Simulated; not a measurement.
**TiAl2: one candidate structure**

Where does TiAl2 go from the start given, structure reported for this formula (Cmmm, No. 65)?

Program: an electronic-structure code. Level of theory: DFT PBE, scalar-relativistic, plane waves, PAW. These are calculated values, not measurements.

**1. The structure to begin with**

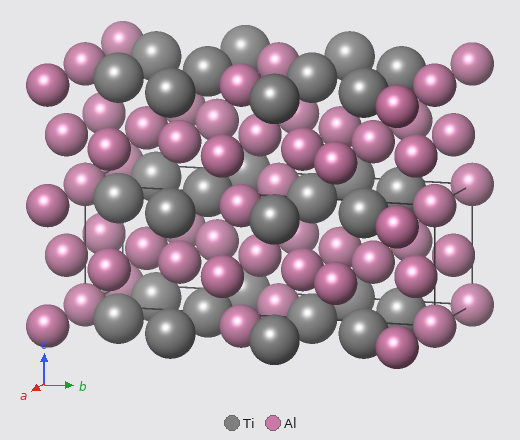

The starting structure, seen slightly off an axis (titanium grey, aluminium pink). 2×1×2 cells are drawn. Atoms on the faces are drawn again on the opposite ones. The cell drawn here is the conventional one.

Coordinates:

```
Ti Al
1.0
     1.97955   -6.04720    0.00000
     1.97955    6.04720    0.00000
     0.00000    0.00000    4.03150
Ti Al
2 4
Direct
  0.64900 0.35100 0.00000
  0.35100 0.64900 0.00000
  0.00000 0.00000 0.00000
  0.82400 0.17600 0.50000
  0.17600 0.82400 0.50000
  0.50000 0.50000 0.50000
```

**2. Quick check of gap, pressure and forces**

input.yaml reads:

```yaml
crystal:
  lattice:
    - [1.97955, -6.0472, 0.0]
    - [1.97955, 6.0472, 0.0]
    - [0.0, 0.0, 4.0315]
  atoms:
    - { symbol: Ti, position: [0.649, 0.351, 0.0] }
    - { symbol: Ti, position: [0.351, 0.649, 0.0] }
    - { symbol: Al, position: [0.0, 0.0, 0.0] }
    - { symbol: Al, position: [0.824, 0.176, 0.5] }
    - { symbol: Al, position: [0.176, 0.824, 0.5] }
    - { symbol: Al, position: [0.5, 0.5, 0.5] }
basis:
  ecutwfc: 420
kpoints:
  mp_grid: { grid: [6, 6, 4] }
hamiltonian:
  xc: pbe
scf:
  occupations: { method: gaussian, width: 0.1 }
  lower_state_search: "off"
output:
  forces: true
  stress: true
  eigenvalues: true
```

Command:

```bash
> dft run input.yaml --threads 1 --pin off --max-ram 2560MiB --backend cpu --events-out ev --progress --plain --runs-dir out
```

The log of the run, shortened:

```text
Warning: RAYON_NUM_THREADS=1 ignored (pool sized by the plan → 1); use --threads N
[...]
Pseudopotentials: kind: paw
Pseudopotential: Ti, paw, valence charge 12, recommended cutoff 420 eV (normal), Ti.paw
Pseudopotential: Al, paw, valence charge 3, recommended cutoff 420 eV (normal), Al.paw
Functional definition: PBE
[...]
Crystal: 6 atoms, lattice volume = 96.520 Å³
Basis set: ecut = 420 eV, 1899 PW (Γ), exchange–correlation on 90×90×54 points (8 copies of the dense FFT grid, shifted against one another)
Bands: 24, of which v1, the nominal top of the filled ones, is band 18 counted from 1 (17 counted from 0)
Symmetry: 8 space group operations
Space group: Cmmm (ITA 65), of the structure as read, at distance tolerance 4.6e-5 Å
[...]
SCF converged after 6 iterations
Free energy (F): -7151.807305 eV
[...]
E sigma→0 (E₀):  -7151.799077 eV
Entropy (-TS):   -0.016457 eV (-2.743 meV/atom)
Fermi energy:    10.117929 eV
[...]
--- Forces (eV/Å), atoms counted from 1 ---
  atom   1  Ti    -0.00000000    -0.96884762     0.00000000
  atom   2  Ti     0.00000000     0.96884762     0.00000000
  atom   3  Al    -0.00000000     0.00000000     0.00000000
  atom   4  Al     0.00000000    -0.18510977     0.00000000
  atom   5  Al    -0.00000000     0.18510977     0.00000000
  atom   6  Al    -0.00000000    -0.00000000     0.00000000
[...]
--- Stress (GPa, compression-positive) ---
       -0.216793      -0.000000       0.000000
       -0.000000       1.528585       0.000000
        0.000000       0.000000      -1.353861
  P = ⅓ Tr σ = -0.0140 GPa (-0.140 kbar)
--- Band table (eV; the first three rows and the last of 39) ---
[... band rows left out ...]
[...]
```

Wall time 2.7 s (1 thread of Intel Xeon 6975P-C (Granite Rapids), shared host); peak memory 0.45 GiB.

The probe gives pressure 0.0 GPa, largest force 0.97 eV/Å, gap on this mesh none (metal). With stress or forces this large, a rough relaxation on a coarse mesh goes ahead of the careful one.

**3. A loose first relaxation**

Edit input.yaml of step 2 so:

```diff
@@ -15,3 +15,3 @@
 kpoints:
-  mp_grid: { grid: [6, 6, 4] }
+  mp_grid: { grid: [4, 4, 4] }
 hamiltonian:
@@ -25 +25,6 @@
   eigenvalues: true
+relax:
+  adjacent_minimum: "off"
+  f_tol: 0.04
+  max_steps: 70
+  cell: { stress_tol: 0.4 }
```

Command:

```bash
> dft run input.yaml --threads 1 --pin off --max-ram 2560MiB --backend cpu --events-out ev --progress --plain --runs-dir out
```

The log of the run:

```text
Warning: RAYON_NUM_THREADS=1 ignored (pool sized by the plan → 1); use --threads N
Engine: dft, x86_64-unknown-linux-gnu
Pseudopotentials: kind: paw
Pseudopotential: Ti, paw, valence charge 12, recommended cutoff 420 eV (normal), Ti.paw
Pseudopotential: Al, paw, valence charge 3, recommended cutoff 420 eV (normal), Al.paw
Functional definition: PBE
  parameter kappa = 0.804
  parameter beta = 0.06672455060314922
  exchange = pbe_x(kappa = kappa, mu = beta*pi^2/3)
  correlation = pbe_c(beta = beta)
Crystal: 6 atoms, lattice volume = 96.520 Å³
Basis set: ecut = 420 eV, 1899 PW (Γ), exchange–correlation on 90×90×54 points (8 copies of the dense FFT grid, shifted against one another)
Bands: 24, of which v1, the nominal top of the filled ones, is band 18 counted from 1 (17 counted from 0)
Symmetry: 8 space group operations
Space group: Cmmm (ITA 65), of the structure as read, at distance tolerance 4.6e-5 Å
k-points: 21 of 64
Non-local potential: Ti, projectors of the file, l = 0: 3, l = 1: 2, l = 2: 3, l = 3: 1
Non-local potential: Al, projectors of the file, l = 0: 2, l = 1: 2, l = 2: 1
PAW form: soft (Blöchl's): semilocal exchange-correlation on the pseudo side does not see the compensation charge
PAW one-centre angular grid: Ti, 590 points (default); XC on 64 Gauss nodes
PAW one-centre angular grid: Al, 110 points (default); XC on 64 Gauss nodes
Initial density: superposition of atomic densities (neutral atoms: chi_scale 0, normalization atom), corrected by the library's trained network
Initial wavefunctions: pseudopotential atomic-orbital guess
Functional: x = pbe(κ = 0.804, μ = 0.2195149727645171), c = pbe(β = 0.06672455060314922)
SCF iter   1: F=—  HF=-7151.807295 eV  |F-HF|=—  |Δ(HF+E_count)|=         —  Δρ=2.16e-3  dr2=3.54e-3  ethr=1.77e-3  ⟨swp⟩=6.0  Hψ=2490  notcnv=0
preconditioner: auto → Kerker (q_TF=auto, 2.315 Å⁻¹)  [metal: Δε(μ)=0.046 eV  Ē_g=4.702 eV  σ=0.100 eV  W_gap=0.25  n_scr=26 (ndim 8)  ℏωp=16.9 eV  f_vac=0.000  D(μ)=2.89/eV (n_scr^D=26)]
SCF iter   2: F=—  HF=-7151.806945 eV  |F-HF|=—  |Δ(HF+E_count)|=   3.50e-4  Δρ=1.19e-3  dr2=1.21e-3  ethr=9.83e-6  ⟨swp⟩=1.1  Hψ=674  notcnv=0
SCF iter   3: F=—  HF=-7151.806942 eV  |F-HF|=—  |Δ(HF+E_count)|=   2.53e-6  Δρ=1.75e-4  dr2=5.70e-5  ethr=3.36e-6  ⟨swp⟩=2.3  Hψ=666  notcnv=0
SCF iter   4: F=—  HF=-7151.807134 eV  |F-HF|=—  |Δ(HF+E_count)|=   1.91e-4  Δρ=7.09e-5  dr2=5.25e-6  ethr=1.58e-7  ⟨swp⟩=2.0  Hψ=665  notcnv=0
SCF iter   5: F=—  HF=-7151.807133 eV  |F-HF|=—  |Δ(HF+E_count)|=   1.10e-6  Δρ=1.66e-5  dr2=2.56e-7  ethr=1.46e-8  ⟨swp⟩=2.9  Hψ=866  notcnv=0
SCF iter   6: F=-7151.807133 eV  HF=-7151.807133 eV  |F-HF|=9.10e-9  |Δ(HF+E_count)|=   5.26e-9  Δρ=4.51e-6  dr2=2.27e-8  ethr=2.78e-10  ⟨swp⟩=7.2  Hψ=1900  notcnv=0
SCF 1 converged in 6 iterations: F = -7151.807133 eV  dr2 = 2.27e-8
relax step   1: F+E_penalty+E_count = -7151.80713268 eV  Δ(F+E_penalty+E_count) = +0.000e0 eV  max|allowed force component| = 9.147e-1 eV/Å  Δτ_max = 0.0000 Å  P = -0.008 GPa  Ω = 96.520 Å³  (6 SCF iters, dr2 threshold 1.00e-7 eV, accepted)
Crystal: 6 atoms, lattice volume = 93.359 Å³
Basis set: ecut = 420 eV, 1841 PW (Γ), exchange–correlation on 90×90×54 points (8 copies of the dense FFT grid, shifted against one another)
Initial density: handed on by an earlier stage of this run
Initial wavefunctions: those handed on with the density
iter 1 solved again at ethr=2.46e-3 eV; its pass at ethr=3.10e-3 eV (dr2=8.87e-1 eV) is discarded
SCF iter   1: F=—  HF=-7151.943749 eV  |F-HF|=—  |Δ(HF+E_count)|=         —  Δρ=1.81e-2  dr2=8.92e-1  ethr=2.46e-3  ⟨swp⟩=1.0  Hψ=3015  notcnv=0
preconditioner: auto → Kerker (q_TF=auto, 2.328 Å⁻¹)  [metal: Δε(μ)=0.007 eV  Ē_g=4.771 eV  σ=0.100 eV  W_gap=0.04  n_scr=26 (ndim 8)  ℏωp=17.2 eV  f_vac=0.000  D(μ)=4.25/eV (n_scr^D=38)]
SCF iter   2: F=—  HF=-7151.837126 eV  |F-HF|=—  |Δ(HF+E_count)|=   1.07e-1  Δρ=9.76e-3  dr2=3.13e-1  ethr=2.46e-3  ⟨swp⟩=1.3  Hψ=511  notcnv=0
SCF iter   3: F=—  HF=-7151.777800 eV  |F-HF|=—  |Δ(HF+E_count)|=   5.93e-2  Δρ=1.27e-3  dr2=3.66e-3  ethr=8.69e-4  ⟨swp⟩=2.0  Hψ=783  notcnv=0  defer=4
SCF iter   4: F=—  HF=-7151.777043 eV  |F-HF|=—  |Δ(HF+E_count)|=   7.57e-4  Δρ=5.17e-4  dr2=2.39e-4  ethr=1.02e-5  ⟨swp⟩=2.4  Hψ=869  notcnv=0  defer=4
SCF iter   5: F=—  HF=-7151.777114 eV  |F-HF|=—  |Δ(HF+E_count)|=   7.10e-5  Δρ=1.22e-4  dr2=1.31e-5  ethr=6.65e-7  ⟨swp⟩=2.0  Hψ=640  notcnv=0  defer=4
SCF iter   6: F=—  HF=-7151.777112 eV  |F-HF|=—  |Δ(HF+E_count)|=   2.42e-6  Δρ=3.05e-5  dr2=1.01e-6  ethr=3.65e-8  ⟨swp⟩=2.2  Hψ=805  notcnv=0  defer=4
SCF iter   7: F=-7151.777112 eV  HF=-7151.777112 eV  |F-HF|=8.29e-9  |Δ(HF+E_count)|=   2.37e-7  Δρ=4.51e-6  dr2=2.06e-8  ethr=1.67e-9  ⟨swp⟩=7.0  Hψ=1963  notcnv=0
SCF 2 converged in 7 iterations: F = -7151.777112 eV  dr2 = 2.06e-8
relax step   2: F+E_penalty+E_count = -7151.77711173 eV  Δ(F+E_penalty+E_count) = +3.002e-2 eV  max|allowed force component| = 1.088e0 eV/Å  Δτ_max = 0.1677 Å  P = +3.144 GPa  Ω = 93.359 Å³  energy of the carried Pulay correction = +1.019e-3 eV  (7 SCF iters, dr2 threshold 6.00e-7 eV, rejected (line search))
Crystal: 6 atoms, lattice volume = 95.736 Å³
Basis set: ecut = 420 eV, 1895 PW (Γ), exchange–correlation on 90×90×54 points (8 copies of the dense FFT grid, shifted against one another)
iter 1 solved again at ethr=8.44e-4 eV; its pass at ethr=3.10e-3 eV (dr2=3.04e-1 eV) is discarded
SCF iter   1: F=—  HF=-7151.945570 eV  |F-HF|=—  |Δ(HF+E_count)|=         —  Δρ=1.07e-2  dr2=3.00e-1  ethr=8.44e-4  ⟨swp⟩=1.0  Hψ=2894  notcnv=0
preconditioner: auto → Kerker (q_TF=auto, 2.318 Å⁻¹)  [metal: Δε(μ)=0.093 eV  Ē_g=4.760 eV  σ=0.100 eV  W_gap=0.46  n_scr=26 (ndim 8)  ℏωp=17.0 eV  f_vac=0.000  D(μ)=2.43/eV (n_scr^D=14)]
SCF iter   2: F=—  HF=-7151.909942 eV  |F-HF|=—  |Δ(HF+E_count)|=   3.56e-2  Δρ=5.70e-3  dr2=1.08e-1  ethr=8.34e-4  ⟨swp⟩=2.0  Hψ=605  notcnv=0
SCF iter   3: F=—  HF=-7151.888877 eV  |F-HF|=—  |Δ(HF+E_count)|=   2.11e-2  Δρ=9.77e-4  dr2=2.89e-3  ethr=3.01e-4  ⟨swp⟩=2.0  Hψ=762  notcnv=0
SCF iter   4: F=—  HF=-7151.888279 eV  |F-HF|=—  |Δ(HF+E_count)|=   5.98e-4  Δρ=3.43e-4  dr2=9.50e-5  ethr=8.02e-6  ⟨swp⟩=2.2  Hψ=748  notcnv=0
SCF iter   5: F=—  HF=-7151.888399 eV  |F-HF|=—  |Δ(HF+E_count)|=   1.20e-4  Δρ=7.89e-5  dr2=6.19e-6  ethr=2.64e-7  ⟨swp⟩=2.0  Hψ=663  notcnv=0
SCF iter   6: F=—  HF=-7151.888402 eV  |F-HF|=—  |Δ(HF+E_count)|=   3.26e-6  Δρ=1.85e-5  dr2=3.28e-7  ethr=1.72e-8  ⟨swp⟩=2.3  Hψ=768  notcnv=0
SCF iter   7: F=—  HF=-7151.888402 eV  |F-HF|=—  |Δ(HF+E_count)|=   9.50e-8  Δρ=3.40e-6  dr2=1.16e-8  ethr=9.12e-10  ⟨swp⟩=2.0  Hψ=787  notcnv=0
SCF iter   8: F=-7151.888402 eV  HF=-7151.888402 eV  |F-HF|=1.59e-10  |Δ(HF+E_count)|=   1.00e-9  Δρ=6.23e-7  dr2=3.35e-10  ethr=1.07e-11  ⟨swp⟩=5.5  Hψ=1697  notcnv=0
the search or the solves at the SCF's close seem to have found levels that the self-consistency loop had missed (the run counts 1). By its estimate they hold under 1e-12 electrons; where the run keeps them, the occupations were computed again with them
SCF 3 converged in 8 iterations: F = -7151.888402 eV  dr2 = 3.35e-10
relax step   3: F+E_penalty+E_count = -7151.88840235 eV  Δ(F+E_penalty+E_count) = -8.127e-2 eV  max|allowed force component| = 7.674e-2 eV/Å  Δτ_max = 0.0756 Å  P = +0.202 GPa  Ω = 95.736 Å³  energy of the carried Pulay correction = +2.497e-4 eV  (8 SCF iters, accepted)
Crystal: 6 atoms, lattice volume = 95.782 Å³
Basis set: ecut = 420 eV, 1887 PW (Γ), exchange–correlation on 90×90×54 points (8 copies of the dense FFT grid, shifted against one another)
iter 1 solved again at ethr=6.50e-7 eV; its pass at ethr=3.10e-3 eV (dr2=2.34e-4 eV) is discarded
SCF iter   1: F=—  HF=-7151.889336 eV  |F-HF|=—  |Δ(HF+E_count)|=         —  Δρ=5.11e-4  dr2=2.38e-4  ethr=6.50e-7  ⟨swp⟩=2.8  Hψ=2645  notcnv=0
preconditioner: auto → Kerker (q_TF=auto, 2.318 Å⁻¹)  [metal: Δε(μ)=0.026 eV  Ē_g=4.716 eV  σ=0.100 eV  W_gap=0.15  n_scr=26 (ndim 8)  ℏωp=17.0 eV  f_vac=0.000  D(μ)=3.23/eV (n_scr^D=26)]
SCF iter   2: F=—  HF=-7151.889436 eV  |F-HF|=—  |Δ(HF+E_count)|=   9.99e-5  Δρ=2.78e-4  dr2=9.07e-5  ethr=6.50e-7  ⟨swp⟩=1.0  Hψ=505  notcnv=0
SCF iter   3: F=—  HF=-7151.889410 eV  |F-HF|=—  |Δ(HF+E_count)|=   2.52e-5  Δρ=4.25e-5  dr2=3.03e-6  ethr=2.52e-7  ⟨swp⟩=2.0  Hψ=680  notcnv=0
iter 4 did not close the SCF: its close was put off for the readings that it lacked (scf_convergence_deferred on its scf_iter line)
SCF iter   4: F=-7151.889409 eV  HF=-7151.889409 eV  |F-HF|=3.98e-8  |Δ(HF+E_count)|=   1.01e-6  Δρ=1.40e-5  dr2=1.26e-7  ethr=8.41e-9  ⟨swp⟩=2.0  Hψ=703  notcnv=0
iter 5 did not close the SCF: its close was put off for the readings that it lacked (scf_convergence_deferred on its scf_iter line)
SCF iter   5: F=-7151.889409 eV  HF=-7151.889409 eV  |F-HF|=7.11e-9  |Δ(HF+E_count)|=   2.64e-9  Δρ=4.15e-6  dr2=1.36e-8  ethr=3.49e-10  ⟨swp⟩=2.1  Hψ=749  notcnv=0
SCF iter   6: F=-7151.889409 eV  HF=-7151.889409 eV  |F-HF|=2.18e-10  |Δ(HF+E_count)|=  7.08e-10  Δρ=8.86e-7  dr2=7.66e-10  ethr=3.78e-11  ⟨swp⟩=1.1  Hψ=1470  notcnv=0
SCF 4 converged in 6 iterations: F = -7151.889409 eV  dr2 = 7.66e-10
relax step   4: F+E_penalty+E_count = -7151.88940935 eV  Δ(F+E_penalty+E_count) = -1.007e-3 eV  max|allowed force component| = 1.828e-2 eV/Å  Δτ_max = 0.0078 Å  P = +0.096 GPa  Ω = 95.782 Å³  energy of the carried Pulay correction = +2.349e-4 eV  (6 SCF iters, dr2 threshold 3.68e-7 eV, accepted)
Initial wavefunctions: pseudopotential atomic-orbital guess (no wavefunctions were taken with the density)
iter 1 solved again at ethr=1.37e-7 eV; its pass at ethr=3.10e-3 eV (dr2=4.94e-5 eV) is discarded
SCF iter   1: F=—  HF=-7151.889068 eV  |F-HF|=—  |Δ(HF+E_count)|=         —  Δρ=9.21e-6  dr2=1.78e-8  ethr=1.37e-7  ⟨swp⟩=2.8  Hψ=3701  notcnv=0
eigensolver tolerance schedule: the retry pair's looser diagonalisation over-reported the residual by 2767.28 of it (diagonalisation noise at 0.14 of the residual, at the tolerance the schedule requests for it); recorded, not acted on — ethr = c·dr2/N_el stays at c = 1.0e-1
preconditioner: auto → Kerker (q_TF=auto, 2.318 Å⁻¹)  [metal: Δε(μ)=0.029 eV  Ē_g=4.716 eV  σ=0.100 eV  W_gap=0.16  n_scr=26 (ndim 8)  ℏωp=17.0 eV  f_vac=0.000  D(μ)=3.21/eV (n_scr^D=26)]
SCF iter   2: F=—  HF=-7151.889213 eV  |F-HF|=—  |Δ(HF+E_count)|=   1.46e-4  Δρ=4.84e-6  dr2=4.50e-9  ethr=4.96e-11  ⟨swp⟩=2.5  Hψ=906  notcnv=0
iter 3 did not close the SCF: its close was put off for the readings that it lacked (scf_convergence_deferred on its scf_iter line)
SCF iter   3: F=-7151.889213 eV  HF=-7151.889213 eV  |F-HF|=4.31e-9  |Δ(HF+E_count)|=   1.44e-8  Δρ=2.40e-6  dr2=1.09e-9  ethr=1.25e-11  ⟨swp⟩=1.9  Hψ=595  notcnv=0
iter 4 did not close the SCF: its close was put off for the readings that it lacked (scf_convergence_deferred on its scf_iter line)
SCF iter   4: F=-7151.889213 eV  HF=-7151.889213 eV  |F-HF|=9.09e-12  |Δ(HF+E_count)|=   4.56e-9  Δρ=1.58e-7  dr2=2.63e-11  ethr=3.03e-12  ⟨swp⟩=2.0  Hψ=706  notcnv=0
iter 5 did not close the SCF: its close was put off for the readings that it lacked (scf_convergence_deferred on its scf_iter line)
SCF iter   5: F=-7151.889213 eV  HF=-7151.889213 eV  |F-HF|=1.82e-12  |Δ(HF+E_count)|=    0.00e0  Δρ=6.48e-8  dr2=4.27e-12  ethr=1.00e-12  ⟨swp⟩=1.0  Hψ=504  notcnv=0
iter 6 did not close the SCF: its close was put off for the readings that it lacked (scf_convergence_deferred on its scf_iter line)
SCF iter   6: F=-7151.889213 eV  HF=-7151.889213 eV  |F-HF|=9.09e-13  |Δ(HF+E_count)|=    0.00e0  Δρ=2.38e-8  dr2=6.42e-13  ethr=1.00e-12  ⟨swp⟩=1.0  Hψ=504  notcnv=0
SCF iter   7: F=-7151.889213 eV  HF=-7151.889213 eV  |F-HF|=9.09e-13  |Δ(HF+E_count)|=  9.09e-13  Δρ=9.82e-9  dr2=8.86e-14  ethr=1.00e-12  ⟨swp⟩=1.0  Hψ=1092  notcnv=0
SCF 5 converged in 7 iterations: F = -7151.889213 eV  dr2 = 8.86e-14
relax step   5: F+E_penalty+E_count = -7151.88921327 eV  Δ(F+E_penalty+E_count) = +1.961e-4 eV  max|allowed force component| = 1.825e-2 eV/Å  Δτ_max = 0.0000 Å  P = +0.094 GPa  Ω = 95.782 Å³  stress off target by 1.20e-1 GPa  SCF on the basis re-selected at this cell (its energy is not comparable with the rows above)  (7 SCF iters)
basis re-selected at this cell: Δ(F+E_penalty+E_count) = +1.961e-4 eV, ΔP = -0.003 GPa vs the last step (what re-selecting the basis moved, of the pressure what is left beyond the Pulay correction that the steps carried, after the strain that the cell walked since its last selection, with what the two solves' SCF thresholds leave and, on support functions, any second-order correction that the steps lacked; it is no measure of the basis error at this ecutwfc). This SCF's stress stands 1.20e-1 GPa from its target on what of the cell is left free (relax.cell.stress_tol is 4.00e-1 GPa) and its largest allowed force component is 1.82e-2 eV/Å (relax.f_tol is 4.00e-2 eV/Å): within both
SCF converged after 7 iterations
Free energy (F): -7151.889213 eV
Harris-Foulkes:  -7151.889213 eV  (|F-HF|=9.09e-13)
Internal energy: -7151.873175 eV  (E = F + TS)
E sigma→0 (E₀):  -7151.881194 eV
Entropy (-TS):   -0.016038 eV (-2.673 meV/atom)
Fermi energy:    10.225539 eV
--- Per-component energies (eV) ---
  E_band       = -322.121374
  E_kinetic    = 640.027714
  E_local      = -2342.264630  (includes V_loc(G=0)·N_el)
  E_nonlocal   = 59.392524
  E_hartree    = 1020.711194
  E_xc         = -355.822022
  E_vxc        = -362.300777  (∫ρ·V_xc dr)
  E_paw        = -3966.292503  (= ΣΔE_a)
  E_vpaw       = -358.398838  (= ΣTr[D̂ρ^β])
  E_aug_tail   = 0.000236  (compensation charges beyond the density's cutoff)
  E_ewald      = -2207.625687
  E_smearing   = -0.016038  (= −TS)
  E_closure    = 0.000000  (closes the sum)
  Σ components = -7151.889213   (vs F -7151.889213, Δ=0.00e0)
--- Forces (eV/Å), atoms counted from 1 ---
  atom   1  Ti     0.00000000    -0.00082749     0.00000000
  atom   2  Ti     0.00000000     0.00082749     0.00000000
  atom   3  Al     0.00000000    -0.00000000     0.00000000
  atom   4  Al     0.00000000    -0.01824731     0.00000000
  atom   5  Al    -0.00000000     0.01824731    -0.00000000
  atom   6  Al    -0.00000000     0.00000000     0.00000000
  max |Σ_I F_I| component: 1.73e-31 eV/Å
--- Stress (GPa, compression-positive) ---
        0.084065       0.000000       0.000000
        0.000000       0.120403       0.000000
        0.000000       0.000000       0.077080
  P = ⅓ Tr σ = 0.0938 GPa (0.938 kbar)
--- Band table (eV; the first three rows and the last of 21) ---
  k-point 0: bands = ["-46.4756", "-46.4491", "-22.8304", "-22.8004", "-22.7825", "-22.7815", "-22.6927", "-22.6346", "0.2629", "4.2304", "4.3444", "8.0357", "8.4274", "8.5531", "8.6159", "9.5079", "9.6616", "9.7682", "10.6032", "10.8120", "11.0538", "11.2035", "11.3302", "13.1948"]
  k-point 1: bands = ["-46.4753", "-46.4488", "-22.8395", "-22.8078", "-22.7814", "-22.7808", "-22.6921", "-22.6341", "0.8466", "4.4422", "4.8833", "5.4985", "8.2265", "8.3683", "8.8985", "9.1015", "9.8130", "10.2322", "10.5363", "10.6540", "10.7656", "11.5021", "12.6673", "12.7917"]
  k-point 2: bands = ["-46.4749", "-46.4485", "-22.8487", "-22.8152", "-22.7803", "-22.7802", "-22.6916", "-22.6336", "2.1252", "3.1293", "5.0025", "5.9974", "6.9160", "7.7002", "8.6885", "9.4076", "9.9966", "10.3058", "10.7593", "11.2680", "11.3857", "11.5418", "11.5898", "11.8378"]
  k-point 20: bands = ["-46.4742", "-46.4493", "-22.8466", "-22.8172", "-22.7814", "-22.7645", "-22.6904", "-22.6497", "2.7149", "3.2674", "3.5731", "5.4121", "8.1485", "8.2150", "8.2685", "9.3881", "10.2987", "10.9859", "11.1607", "11.5633", "11.6810", "11.9139", "12.0364", "12.2755"]
--- Relaxed structure (4 steps of the walk, 3 accepted, 1 SCFs on fresh bases) ---
  F+E_penalty+E_count = -7151.88921327 eV   max|allowed force component| = 1.825e-2 eV/Å   (the final SCF, on the basis selected at the relaxed cell)
  cell:  # Å, volume = 95.7817 Å³
    - [1.9727175609847478, -6.061070035777618, 5.62016030423578e-34]
    - [1.9727175609847478, 6.061070035777618, -7.074633942048525e-34]
    - [-1.4810715745604011e-34, -4.231633070172574e-34, 4.005331013419464]
  atoms:
    - { symbol: Ti, position: [0.655660619759662, 0.34433938024033806, -1.6036588260553174e-50] }
    - { symbol: Ti, position: [0.34433938024033806, 0.655660619759662, 1.0691058840368783e-50] }
    - { symbol: Al, position: [-4.362023820279231e-35, -9.902299704033083e-35, -2.0590230357872116e-84] }
    - { symbol: Al, position: [0.8264800625152815, 0.17351993748471856, 0.5000000000000001] }
    - { symbol: Al, position: [0.17351993748471856, 0.8264800625152815, 0.5000000000000001] }
    - { symbol: Al, position: [0.5, 0.5, 0.5000000000000001] }
```

Run time: 9.8 s. Hardware: 1 thread of Intel Xeon 6975P-C (Granite Rapids), shared host; peak memory 0.44 GiB.

Relaxation path:

```csv
step,energy from step 1 (eV/cell),largest force component (eV/Å),pressure (GPa),volume (Å³)
1,0.0000,0.9147,-0.01,96.52
2,0.0300,1.0876,3.14,93.36
3,-0.0813,0.0767,0.20,95.74
4,-0.0823,0.0183,0.10,95.78
5,-0.0821,0.0182,0.09,95.78
```

Step 1 is the start. Step 5 repeats the geometry before it on a plane-wave basis chosen anew for that cell, so its energy need not be comparable with the rows above. Step 2 was tried and not accepted.

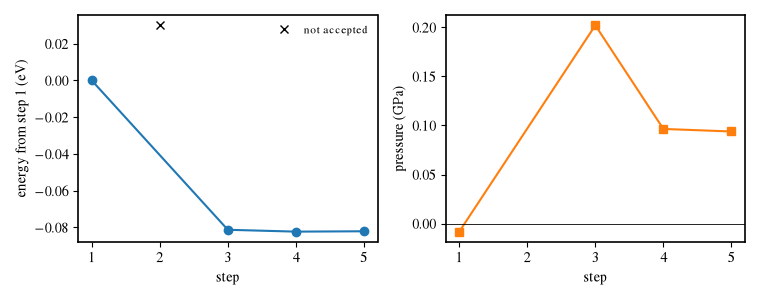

Energy and pressure along the relaxation.

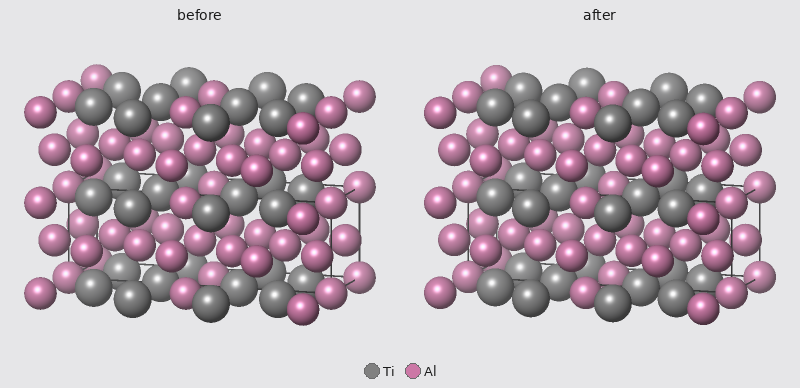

The structure before (left) and after (right) the relaxation, drawn at the same scale.

Lengths and angles in the start's conventional setting:

|  | before | after | change |
| --- | --- | --- | --- |
| a (Å) | 3.959 | 3.945 | -0.3 % |
| b (Å) | 12.094 | 12.122 | +0.2 % |
| c (Å) | 4.032 | 4.005 | -0.6 % |
| volume (Å³/atom) | 16.09 | 15.96 | -0.8 % |
| shortest distance (Å) | 2.669 | 2.707 | +1.4 % |
| space group (0.01 Å) | Cmmm | Cmmm | same |

Forces and stress were held to the start's 8 operations: a distortion of lower symmetry was not tested.

(Continued in part 2 of 2.)
